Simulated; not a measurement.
# Migration path: V_Cl in SrCl₂

A Cl vacancy in SrCl₂ (Fm3̄m), in a supercell of 48 atoms with charge +1. A path for a Cl atom between two relaxed sites was found by the nudged elastic band method with three images, the highest of which climbs to the saddle (PBEsol). Points are images; the line only guides the eye.

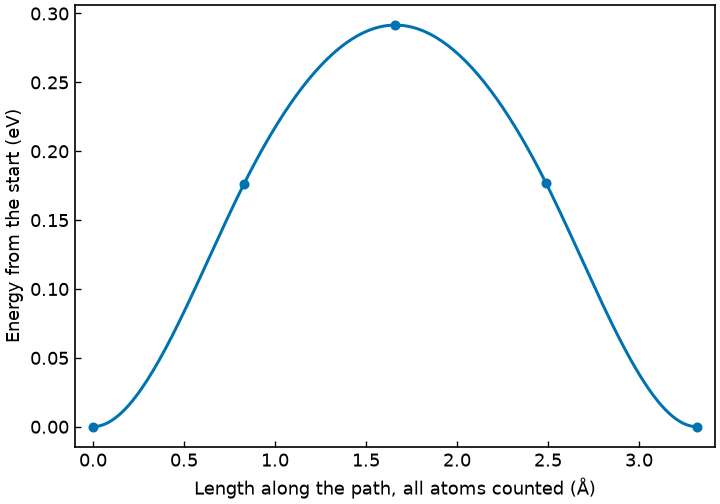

The barrier is 0.29 eV, the same both ways to within 0.01 eV. At the highest image the moving Cl atom is 2.75 Å from its nearest neighbour, a Sr atom, against 2.97 Å at the start. With an assumed attempt frequency of 10¹³ per second, that means about 1.2 × 10¹⁰ hops per second at 500 K. No image-charge correction is applied; it largely cancels along a path at fixed charge.

Unless a measurement is named, the values are calculated.

Run time: 5.8 s on 1 × NVIDIA GB200 (shared by up to 2 runs) with 32 threads of Arm Neoverse V2, shared host (nudged elastic band, PBEsol, Sr16Cl31, 47 atoms, charge +1, k-mesh 1×1×1, cutoff 420 eV).
